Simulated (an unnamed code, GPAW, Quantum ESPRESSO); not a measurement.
# HgSe: valence-band photoemission, part 7 of 8

What would valence photoemission of HgSe look like, and what sets its shape? Spin–orbit coupling is left out of the bands throughout.

unnamed code, Quantum ESPRESSO 7.5 and GPAW 26.7.0; DFT, LDA, plane-wave PAW, default files, scalar-relativistic (the session's first sound run).

So far. Step 3 (Quantum ESPRESSO: self-consistent run): The run ends at a pressure of -0.21 GPa. Step 6 (Quantum ESPRESSO: bands): Of the bands kept, 1 crosses the Fermi level on this path.

### Step 8. GPAW with atomic orbitals

This step: DFT, LDA, PAW datasets of GPAW, numerical atomic orbitals (LCAO), scalar-relativistic (GPAW 26.7.0).

An atomic-orbital basis pays off in large cells; this run shows what it costs in accuracy.

The input, run.py:

```python
import json
import numpy as np
from ase import Atoms
from ase.parallel import paropen
from gpaw import GPAW, PW, FermiDirac, Mixer, MixerDif, setup_paths

atoms = Atoms(['Hg', 'Se'],
              cell=[[0.0, 3.039, 3.039], [3.039, 0.0, 3.039], [3.039, 3.039, 0.0]],
              scaled_positions=[[0.0, 0.0, 0.0], [0.75, 0.75, 0.75]],
              pbc=(True, True, True))
params = dict(mode='lcao',
              xc='LDA',
              kpts={'size': (8, 8, 8), 'gamma': True},
              occupations=FermiDirac(0.02),
              nbands=-8,
              maxiter=200,
              txt='gs.txt',
              basis='dzp',
              h=0.2)
atoms.calc = calc = GPAW(**params)
atoms.get_potential_energy()
ef = calc.get_fermi_level()
nk, ns = len(calc.get_ibz_k_points()), calc.get_number_of_spins()
out = dict(free=atoms.get_potential_energy(force_consistent=True), ef=ef, nel=calc.get_number_of_electrons(), cell=atoms.cell[:], frac=atoms.get_scaled_positions(wrap=False),
           eig=[[calc.get_eigenvalues(k, s) for k in range(nk)] for s in range(ns)], forces=atoms.get_forces(apply_constraint=False))
dense = calc.fixed_density(kpts={'size': (12, 12, 12), 'gamma': True}, txt='dos.txt')
out['eig_dense'] = [[dense.get_eigenvalues(k, s) for k in range(len(dense.get_ibz_k_points()))] for s in range(ns)]
dos = dense.dos(shift_fermi_level=False)
e = ef + np.arange(-30, 12, 0.05)
out['e'], out['dos'] = e - ef, dos.raw_dos(e, width=0.1)
kpts = [[0.0, 0.0, 0.0], [-0.033333, -0.033333, 0.0], [-0.066667, -0.066667, 0.0], [-0.1, -0.1, 0.0], ..., [-0.5, -0.5, 0.0]]  # list cut here
bands = calc.fixed_density(kpts=kpts, symmetry='off', txt='bands.txt')
out['band_e'] = [[bands.get_eigenvalues(k, s) for k in range(len(kpts))] for s in range(ns)]
with paropen('out.json', 'w') as f:
    json.dump(out, f, default=lambda a: a.tolist())
```

Launch:

```bash
OMP_NUM_THREADS=1 mpirun -n 4 gpaw python run.py > run.log
```

Numbers of over 12 decimals in the logs are rounded to 6 here.

Output:

```text
__  _  _
 | _ |_)|_||  |
 |__||  | ||/\| - 26.7.0

units:  Angstrom and eV
cores:  4
OpenMP: True

Versions:

Paths:

Git-hashes:

OMP_NUM_THREADS: 1

Environment variables:
  GPAW_CPUPY:          False
  GPAW_DEBUG:          False
  GPAW_MPI_BACKEND:    cgpaw
  GPAW_MPI_OPTIONS:    None
  GPAW_NO_C_EXTENSION: False
  GPAW_NO_GPU_MPI:     False
  GPAW_TRACE:          False
  GPAW_USE_GPUS:       False

Input parameters:
  mode=LCAO(),
  basis={'default': 'dzp'},
  h=0.2,
  kpts=MonkhorstPack(size=(8, 8, 8), gamma=True),
  maxiter=200,
  nbands=-8,
  occupations=Occupations(name='fermi-dirac', width=0.02, fixmagmom=False),
  xc=XC(name='LDA')

                     Se

       Hg

Atoms  # Å, Bohr magnetons
|   | symbol |        x |        y |        z |    initial magnetic moments |
|---|--------|----------|----------|----------|-----------------------------|
| 0 |     Hg | 0.000000 | 0.000000 | 0.000000 | ( 0.0000,  0.0000,  0.0000) |
| 1 |     Se | 4.558500 | 4.558500 | 4.558500 | ( 0.0000,  0.0000,  0.0000) |

Unit cell  # Å
| periodic |        x |        y |        z |  lengths |    angles |
|----------|----------|----------|----------|----------|-----------|
|      yes | 0.000000 | 3.039000 | 3.039000 | 4.297795 | 60.000000 |
|      yes | 3.039000 | 0.000000 | 3.039000 | 4.297795 | 60.000000 |
|      yes | 3.039000 | 3.039000 | 0.000000 | 4.297795 | 60.000000 |

Number of symmetries: 24
Symmetry operations  # r_c * U_cc + t_c -> r_c
|    | kind |            matrix            |
|----|------|------------------------------|
|  0 |  E   |  1, 0, 0,  0, 1, 0,  0, 0, 1 |
|  1 |  σ   |  1, 0, 0,  0, 0, 1,  0, 1, 0 |
|  2 |  σ   |  1, 0,-1,  0, 1,-1,  0, 0,-1 |
|  3 |  C3  |  1, 0,-1,  0, 0,-1,  0, 1,-1 |
|  4 |  C3  |  1,-1, 0,  0,-1, 1,  0,-1, 0 |
|  5 |  σ   |  1,-1, 0,  0,-1, 0,  0,-1, 1 |
|  6 |  σ   |  0, 1, 0,  1, 0, 0,  0, 0, 1 |
|  7 |  C3  |  0, 1, 0,  0, 0, 1,  1, 0, 0 |
|  8 |  C2  |  0, 1,-1,  1, 0,-1,  0, 0,-1 |
|  9 |  S4  |  0, 1,-1,  0, 0,-1,  1, 0,-1 |
| 10 |  C3  |  0, 0, 1,  1, 0, 0,  0, 1, 0 |
| 11 |  σ   |  0, 0, 1,  0, 1, 0,  1, 0, 0 |
| 12 |  S4  |  0, 0,-1,  1, 0,-1,  0, 1,-1 |
| 13 |  C3  |  0, 0,-1,  0, 1,-1,  1, 0,-1 |
| 14 |  S4  |  0,-1, 1,  1,-1, 0,  0,-1, 0 |
| 15 |  C2  |  0,-1, 1,  0,-1, 0,  1,-1, 0 |
| 16 |  C3  |  0,-1, 0,  1,-1, 0,  0,-1, 1 |
| 17 |  S4  |  0,-1, 0,  0,-1, 1,  1,-1, 0 |
| 18 |  S4  | -1, 1, 0, -1, 0, 1, -1, 0, 0 |
| 19 |  C3  | -1, 1, 0, -1, 0, 0, -1, 0, 1 |
| 20 |  C3  | -1, 0, 1, -1, 1, 0, -1, 0, 0 |
| 21 |  S4  | -1, 0, 1, -1, 0, 0, -1, 1, 0 |
| 22 |  σ   | -1, 0, 0, -1, 1, 0, -1, 0, 1 |
| 23 |  C2  | -1, 0, 0, -1, 0, 1, -1, 1, 0 |

BZ-sampling:
  Number of BZ points: 512
  Number of IBZ points: 29

  Monkhorst-Pack size: [8, 8, 8]
  Monkhorst-Pack shift: [0.0625, 0.0625, 0.0625]

K-points  # in reciprocal-cell coordinates
|     |                                coordinates |     weight |
|-----|--------------------------------------------|------------|
|   0 | (  0.00000000,   0.00000000,   0.00000000) | 0.00195312 |
|   1 | (  0.12500000,   0.12500000,   0.00000000) | 0.01171875 |
|   2 | (  0.12500000,   0.12500000,   0.12500000) | 0.01562500 |
|   3 | (  0.25000000,   0.12500000,   0.12500000) | 0.02343750 |
|   4 | (  0.25000000,   0.25000000,   0.00000000) | 0.01171875 |
|   5 | (  0.25000000,   0.25000000,   0.12500000) | 0.04687500 |
|   6 | (  0.25000000,   0.25000000,   0.25000000) | 0.01562500 |
|   7 | (  0.37500000,   0.25000000,  -0.37500000) | 0.04687500 |
|   8 | (  0.37500000,   0.25000000,   0.12500000) | 0.04687500 |
|   9 | (  0.37500000,   0.25000000,   0.25000000) | 0.04687500 |
| ... |                                            |            |
|  28 | (  0.50000000,   0.50000000,   0.50000000) | 0.00781250 |

basis functions: 40
Spin-components: 1 (collinear spins)
Bands:           20
Projectors:      11
Spin-degeneracy: 2
Datatype:        <class 'complex'>

  Storage: CPU
  Wave functions: 371_200 bytes (92_800 per core)

Parallelization:
  kpt:    4
  domain: 1
  band:   1

Density:
  Valence electrons: 24.0
  Components: 1
  Grid points: [16 16 16]
  Charge: 0.0  # |e|

Potential:
  Grid points: [16 16 16]

species:
  Hg:
    name:    Mercury
    Z:       80.0
    valence: 18
    core:    62
    charge:  0.0  # [|e|]
    file:    Hg.LDA.gz
    compensation charges:
      type: gauss
      rc: 0.41  # [Å]
      lmax: 2
    cutoffs:
      filter: 2.17  # [Å]
      core: 2.06  # [Å]
    projectors
    | kind |    occ | energy [eV] | rcut [Å] |
    |------|--------|-------------|----------|
    |   6s |  2.000 |      -7.094 |    1.307 |
    |   5p |  6.000 |     -66.817 |    1.291 |
    |   6p |  0.000 |      -1.195 |    1.291 |
    |   5d | 10.000 |     -10.099 |    1.302 |
    |    s |        |      20.118 |    1.307 |
    |    d |        |      17.112 |    1.302 |

    LCAO basis set for Hg:
      Name: dzp
      File: Hg.dzp.basis.gz
      Number of radial functions: 9
      Number of spherical harmonics: 27
        l=0, rc=7.9688 Bohr: 6s-sz confined orbital
        l=1, rc=3.3594 Bohr: 5p-sz confined orbital
        l=1, rc=12.7031 Bohr: 6p-sz confined orbital
        l=2, rc=5.3594 Bohr: 5d-sz confined orbital
        l=0, rc=4.6406 Bohr: 6s-dz split-valence wave
        l=1, rc=2.2656 Bohr: 5p-dz split-valence wave
        l=1, rc=7.7500 Bohr: 6p-dz split-valence wave
        l=2, rc=3.2656 Bohr: 5d-dz split-valence wave
        l=1, rc=7.9688 Bohr: p-type Gaussian polarization
      Number of RI-basis functions 0

  Se:
    name:    Selenium
    Z:       34.0
    valence: 6
    core:    28
    charge:  0.0  # [|e|]
    file:    Se.LDA.gz
    compensation charges:
      type: gauss
      rc: 0.27  # [Å]
      lmax: 2
    cutoffs:
      filter: 1.77  # [Å]
      core: 2.67  # [Å]
    projectors
    | kind |    occ | energy [eV] | rcut [Å] |
    |------|--------|-------------|----------|
    |   4s |  2.000 |     -17.472 |    0.847 |
    |   4p |  4.000 |      -6.656 |    1.005 |
    |    s |        |       9.739 |    0.847 |
    |    p |        |      20.555 |    1.005 |
    |    d |        |       0.000 |    0.847 |

    LCAO basis set for Se:
      Name: dzp
      File: Se.dzp.basis.gz
      Number of radial functions: 5
      Number of spherical harmonics: 13
        l=0, rc=5.7344 Bohr: 4s-sz confined orbital
        l=1, rc=7.2656 Bohr: 4p-sz confined orbital
        l=0, rc=3.1875 Bohr: 4s-dz split-valence wave
        l=1, rc=4.2188 Bohr: 4p-dz split-valence wave
        l=2, rc=7.2656 Bohr: d-type Gaussian polarization
      Number of RI-basis functions 0

[...]
|  5 |  σ   |  1,-1, 0,  0,-1, 0,  0,-1, 1 |
|  6 |  σ   |  0, 1, 0,  1, 0, 0,  0, 0, 1 |
|  7 |  C3  |  0, 1, 0,  0, 0, 1,  1, 0, 0 |
|  8 |  C2  |  0, 1,-1,  1, 0,-1,  0, 0,-1 |
|  9 |  S4  |  0, 1,-1,  0, 0,-1,  1, 0,-1 |
| 10 |  C3  |  0, 0, 1,  1, 0, 0,  0, 1, 0 |
| 11 |  σ   |  0, 0, 1,  0, 1, 0,  1, 0, 0 |
| 12 |  S4  |  0, 0,-1,  1, 0,-1,  0, 1,-1 |
| 13 |  C3  |  0, 0,-1,  0, 1,-1,  1, 0,-1 |
| 14 |  S4  |  0,-1, 1,  1,-1, 0,  0,-1, 0 |
| 15 |  C2  |  0,-1, 1,  0,-1, 0,  1,-1, 0 |
| 16 |  C3  |  0,-1, 0,  1,-1, 0,  0,-1, 1 |
| 17 |  S4  |  0,-1, 0,  0,-1, 1,  1,-1, 0 |
| 18 |  S4  | -1, 1, 0, -1, 0, 1, -1, 0, 0 |
| 19 |  C3  | -1, 1, 0, -1, 0, 0, -1, 0, 1 |
| 20 |  C3  | -1, 0, 1, -1, 1, 0, -1, 0, 0 |
| 21 |  S4  | -1, 0, 1, -1, 0, 0, -1, 1, 0 |
| 22 |  σ   | -1, 0, 0, -1, 1, 0, -1, 0, 1 |
| 23 |  C2  | -1, 0, 0, -1, 0, 1, -1, 1, 0 |

BZ-sampling:
  Number of BZ points: 512
  Number of IBZ points: 29

  Monkhorst-Pack size: [8, 8, 8]
  Monkhorst-Pack shift: [0.0625, 0.0625, 0.0625]

K-points  # in reciprocal-cell coordinates
|     |                                coordinates |     weight |
|-----|--------------------------------------------|------------|
|   0 | (  0.00000000,   0.00000000,   0.00000000) | 0.00195312 |
|   1 | (  0.12500000,   0.12500000,   0.00000000) | 0.01171875 |
|   2 | (  0.12500000,   0.12500000,   0.12500000) | 0.01562500 |
|   3 | (  0.25000000,   0.12500000,   0.12500000) | 0.02343750 |
|   4 | (  0.25000000,   0.25000000,   0.00000000) | 0.01171875 |
|   5 | (  0.25000000,   0.25000000,   0.12500000) | 0.04687500 |
|   6 | (  0.25000000,   0.25000000,   0.25000000) | 0.01562500 |
|   7 | (  0.37500000,   0.25000000,  -0.37500000) | 0.04687500 |
|   8 | (  0.37500000,   0.25000000,   0.12500000) | 0.04687500 |
|   9 | (  0.37500000,   0.25000000,   0.25000000) | 0.04687500 |
| ... |                                            |            |
|  28 | (  0.50000000,   0.50000000,   0.50000000) | 0.00781250 |

basis functions: 40
Spin-components: 1 (collinear spins)
Bands:           20
Projectors:      11
Spin-degeneracy: 2
Datatype:        <class 'complex'>

  Storage: CPU
  Wave functions: 371_200 bytes (92_800 per core)

Parallelization:
  kpt:    4
  domain: 1
  band:   1

Density:
  Valence electrons: 24.0
  Components: 1
  Grid points: [16 16 16]
  Charge: 0.0  # |e|

Potential:
  Grid points: [16 16 16]

species:
  Hg:
    name:    Mercury
    Z:       80.0
    valence: 18
    core:    62
    charge:  0.0  # [|e|]
    file:    Hg.LDA.gz
    compensation charges:
      type: gauss
      rc: 0.41  # [Å]
      lmax: 2
    cutoffs:
      filter: 2.17  # [Å]
      core: 2.06  # [Å]
    projectors
    | kind |    occ | energy [eV] | rcut [Å] |
    |------|--------|-------------|----------|
    |   6s |  2.000 |      -7.094 |    1.307 |
    |   5p |  6.000 |     -66.817 |    1.291 |
    |   6p |  0.000 |      -1.195 |    1.291 |
    |   5d | 10.000 |     -10.099 |    1.302 |
    |    s |        |      20.118 |    1.307 |
    |    d |        |      17.112 |    1.302 |

    LCAO basis set for Hg:
      Name: dzp
      File: Hg.dzp.basis.gz
      Number of radial functions: 9
      Number of spherical harmonics: 27
        l=0, rc=7.9688 Bohr: 6s-sz confined orbital
        l=1, rc=3.3594 Bohr: 5p-sz confined orbital
        l=1, rc=12.7031 Bohr: 6p-sz confined orbital
        l=2, rc=5.3594 Bohr: 5d-sz confined orbital
        l=0, rc=4.6406 Bohr: 6s-dz split-valence wave
        l=1, rc=2.2656 Bohr: 5p-dz split-valence wave
        l=1, rc=7.7500 Bohr: 6p-dz split-valence wave
        l=2, rc=3.2656 Bohr: 5d-dz split-valence wave
        l=1, rc=7.9688 Bohr: p-type Gaussian polarization
      Number of RI-basis functions 0

  Se:
    name:    Selenium
    Z:       34.0
    valence: 6
    core:    28
    charge:  0.0  # [|e|]
    file:    Se.LDA.gz
    compensation charges:
      type: gauss
      rc: 0.27  # [Å]
      lmax: 2
    cutoffs:
      filter: 1.77  # [Å]
      core: 2.67  # [Å]
    projectors
    | kind |    occ | energy [eV] | rcut [Å] |
    |------|--------|-------------|----------|
    |   4s |  2.000 |     -17.472 |    0.847 |
    |   4p |  4.000 |      -6.656 |    1.005 |
    |    s |        |       9.739 |    0.847 |
    |    p |        |      20.555 |    1.005 |
    |    d |        |       0.000 |    0.847 |

    LCAO basis set for Se:
      Name: dzp
      File: Se.dzp.basis.gz
      Number of radial functions: 5
      Number of spherical harmonics: 13
        l=0, rc=5.7344 Bohr: 4s-sz confined orbital
        l=1, rc=7.2656 Bohr: 4p-sz confined orbital
        l=0, rc=3.1875 Bohr: 4s-dz split-valence wave
        l=1, rc=4.2188 Bohr: 4p-dz split-valence wave
        l=2, rc=7.2656 Bohr: d-type Gaussian polarization
      Number of RI-basis functions 0

Reference energy: -598882.134720  # eV

eigensolver:
  <gpaw.new.lcao.eigensolver.LCAOEigensolver object at 0x53cfa35632c0>
density mixing:
  MSR1-Mixer
  Pratt-step length: 0.05
  Maximum mixing coefficient: 0.75
  Old densities: 10
  SVD Regularization: 0.005
  Good broyden scale: 1.0
  Trust region scale: 1.0
  Backstep threshold: 4.0
  History deletion threshold: 6.0
  Fourier metric: weight=20.0, sigma=0.015

occupation numbers:
  Fermi-Dirac:
    width: 0.0200  # eV

FastPoissonSolver using
    Stencil: 12*3+1=37 point O(h^6) finite-difference Laplacian
    FFT axes: [np.int64(0), np.int64(1), np.int64(2)]
    FST axes: []

xc functional:
  name: None
interpolation: tri-quintic # 5. degree polynomial

convergence criteria:
- Maximum [total energy] change in last 3 cyles: 0.0005 eV / valence electron
- Maximum integral of absolute [dens]ity change: 0.0001 electrons / valence electron
- Maximum integral of absolute [eigenst]ate change: 4e-08 eV^2 / valence electron
maximum number of iterations: 200

SCF iterations
|iter     |      energy | eigst |  dens |
|---------|-------------|-------|-------|
|iter:   1|   -5.229159 |      c|       |
|iter:   2|   -5.138738 |      c| -1.33 |
|iter:   3|   -4.847313 |      c| -1.38 |
|iter:   4|   -4.845956 |      c| -1.87 |
|iter:   5|   -4.846201c|      c| -2.26 |
|iter:   6|   -4.846188c|      c| -3.50 |
|iter:   7|   -4.846188c|      c| -4.10c|

Converged in 7 steps
Energy contributions relative to reference atoms: (reference = -598882.134720)

Energy contributions:
  Kinetic:          20.951690
  Coulomb:         -18.041561
  Zero:              0.348644
  External:          0.000000
  Xc:               -8.104886
  Entropy:          -0.000151
  Spinorbit:         0.000000
  ----------------------------
  Free energy:      -4.846263
  Extrapolated:     -4.846188

dipole moment: (-17.705447, -17.705447, -17.705447)  # |e|*Ang

Fermi level: 4.215
Eigenvalues  # (at kpt = [0.000, 0.000, 0.000])
| band index |      eig [eV] | occ [0-2] |
|------------|---------------|-----------|
|          0 |       -58.740 |     2.000 |
|        ... |               |           |
|          5 |        -2.938 |     2.000 |
|          6 |        -2.936 |     2.000 |
|          7 |        -2.129 |     2.000 |
|          8 |        -2.129 |     2.000 |
|          9 |         3.081 |     2.000 |
|         10 |         4.198 |     1.406 |
|         11 |         4.203 |     1.300 |
|         12 |         4.203 |     1.300 |
|         13 |         9.647 |     0.000 |
|         14 |         9.651 |     0.000 |
|         15 |         9.651 |     0.000 |
|         16 |        13.465 |     0.000 |
|         17 |        17.272 |     0.000 |
|         18 |        17.273 |     0.000 |
|         19 |        17.273 |     0.000 |

No gap
No difference between direct/indirect transitions

Forces  # eV/Ang
|        x |       y |        z |
|----------|---------|----------|
| -0.00000 | 0.00000 | -0.00000 |  # Hg   0
| -0.00000 | 0.00000 |  0.00000 |  # Se   1

```

This step gave:

```yaml
free_energy: -4.846 eV
fermi_energy: 4.215 eV
dos_at_the_fermi_level: 0.09 states/eV/cell
```

Electronic bands along the path, in eV, zero at the Fermi level; # counts the bands kept:

| point | #5 | #6 | #7 | #8 | #9 | #10 | #11 | #12 |
| --- | --- | --- | --- | --- | --- | --- | --- | --- |
| Γ | -6.34 | -1.13 | -0.02 | -0.01 | -0.01 | 5.43 | 5.43 | 5.43 |
| X | -6.00 | -5.15 | -2.39 | -2.38 | 2.78 | 2.94 | 9.34 | 9.82 |
| U | -5.85 | -5.34 | -3.00 | -1.95 | 2.87 | 4.44 | 7.87 | 8.44 |
| jump to K | -5.85 | -5.34 | -3.00 | -1.96 | 2.87 | 4.44 | 7.88 | 8.44 |
| Γ | -6.34 | -1.13 | -0.02 | -0.01 | -0.01 | 5.43 | 5.43 | 5.43 |
| L | -6.05 | -5.66 | -1.02 | -1.01 | 0.99 | 6.29 | 6.30 | 6.93 |
| W | -5.75 | -5.38 | -2.86 | -2.50 | 3.60 | 5.04 | 6.07 | 7.37 |
| X | -6.00 | -5.15 | -2.39 | -2.38 | 2.78 | 2.94 | 9.34 | 9.82 |

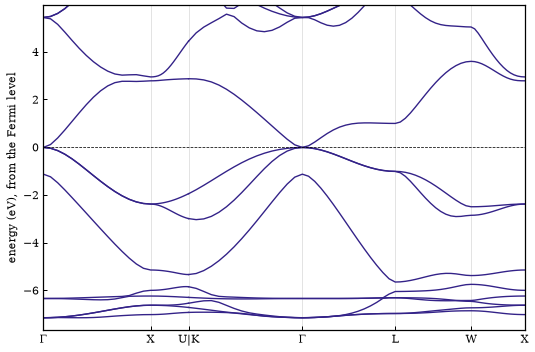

Electronic bands along the path.

The DOS has structure finer than the step of the table below, so its rows give means over 2 eV, whole bins alone (the curve runs from -14.8 to 7.9 eV). Peaks (eV: height): -13.1: 5.46, -6.9: 14.0, -6.3: 15.3, -5.3: 2.39, -1.9: 2.18, 6.3: 2.98.

Table of DOS by E, zero at the Fermi level; means over each step:

| E (eV) | DOS (states/eV/cell) |
| --- | --- |
| -12 | 0.228 |
| -10 | 0 |
| -8 | 0.666 |
| -6 | 4.76 |
| -4 | 0.527 |
| -2 | 1.71 |
| 0 | 0.381 |
| 2 | 0.815 |
| 4 | 0.732 |
| 6 | 1.56 |

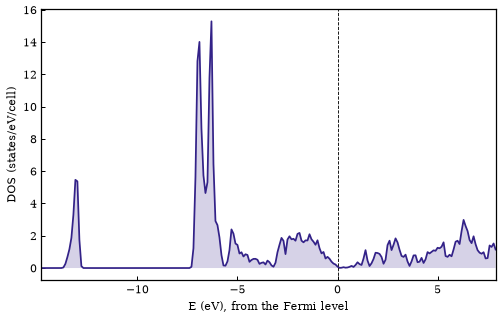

DOS, plotted against E.

### Step 9. Cross-check between programs

Same cell, functional and SCF mesh; potentials, basis and cutoffs are each program's own. Levels count from each run's own zero. The LCAO run uses a double-zeta polarised basis, which isn't converged: its levels can miss those of plane waves by tenths of an eV or more, filled ones included.

| quantity | unnamed code | QE | GPAW | GPAW LCAO |
| --- | --- | --- | --- | --- |

[end of part 7 of 8]

[Logs are printed without paths, hosts, clocks, repeated set-up lines and the standing remarks that a program may print on its own settings, such as how far it seeks lower states.]

[Hosts, paths, dates, database ids (printed as entryN), source tags and the programs' standing remarks are cut or masked in the printed files.]

[Maps of the electrostatic potential energy from the unnamed code leave out the sawtooth potential of an applied field or a dipole correction, so their vacuum need not be flat; work functions include it.]

[Peak lists hold at most the 14 tallest peaks of each spectrum; further lines can be left out.]
